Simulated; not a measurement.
# Band structures of ZnO and ZnS

ZnO and ZnS in one structure type (P6₃mc), both computed with LDA. They differ in one element alone, O and S, which stand in one column of the periodic table. Each panel has its zero at its own valence-band top.

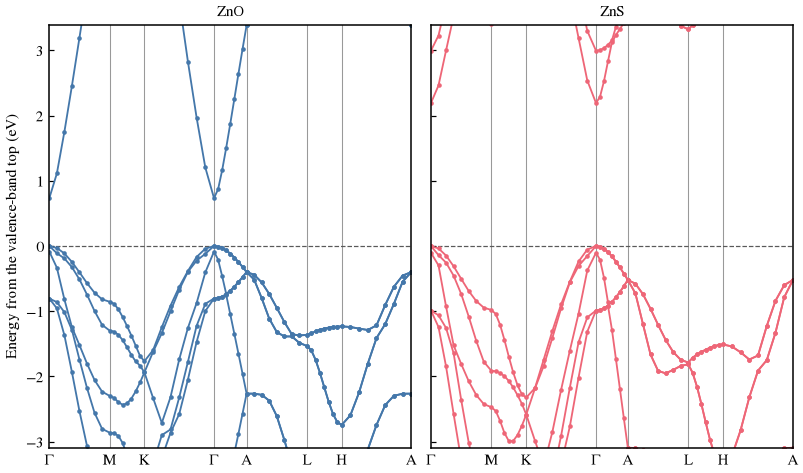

| compound | a (Å) | gap on the path (eV) | kind | valence top | conduction bottom |
| --- | --- | --- | --- | --- | --- |
| ZnO | 3.25 | 0.73 | direct | Γ | Γ |
| ZnS | 3.74 | 2.19 | direct | Γ | Γ |

From ZnO to ZnS the gap rises, from 0.73 to 2.19 eV. Both gaps are direct on this path.

Run times and hardware (LDA, 4 atoms, k-mesh 9×9×6, cutoff 420 eV), on shared hosts:

| run | formula | dense mesh | hardware | wall time |
| --- | --- | --- | --- | --- |
| relaxation of atoms | ZnO | – | 4 threads of Arm Neoverse V2 | 5.2 s |
| SCF, dense-mesh levels and bands, from a saved state | ZnO | 24×24×12 | 4 threads of Arm Neoverse V2 | 10 s |
| cell relaxation | ZnS | – | 2 threads of Intel Xeon at 2.60GHz (Ice Lake) | 6.5 s |
| SCF, dense-mesh levels and bands, from a saved state | ZnS | 18×18×10 | 2 threads of Intel Xeon at 2.60GHz (Ice Lake) | 14 s |
